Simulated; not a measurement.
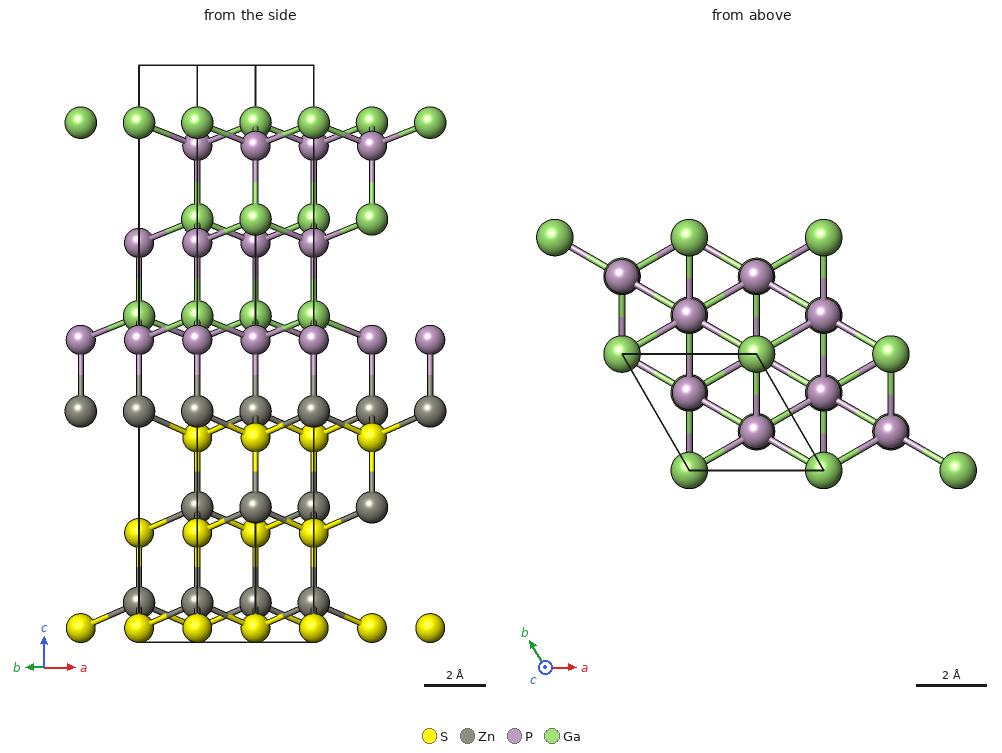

A ball-and-stick picture of a periodic stack of two materials, seen from the side and from above; the box is the simulation cell in a reduced setting, and 2×2 cells are drawn in the plane (a layer on the cell's face shows at both ends).

> Identify both sides of the interface and their planes.

ZnS (1 1 1) (F-43m, 6 atoms) and GaP (1 1 1) (F-43m, 6 atoms).

> Give the in-plane cell and the period of the stack.

The in-plane vectors are 3.85 and 3.85 Å long, those of ZnS, to which GaP is strained; the stack repeats after 19.1 Å.

The atoms and the stacking vector were relaxed with DFT PBE, scalar-relativistic, plane waves, PAW, the in-plane cell held. The two parents, named as they started, are listed structures, not always the stable forms, and thin layers can change their stacking on relaxation.

The PBE cell relaxation behind this (12 atoms in its input) needed 8.8 min on one thread of Intel Xeon Platinum 8259CL (Skylake/Cascade Lake), with a peak memory of 0.93 GiB. The host was shared, and the program was a development build.
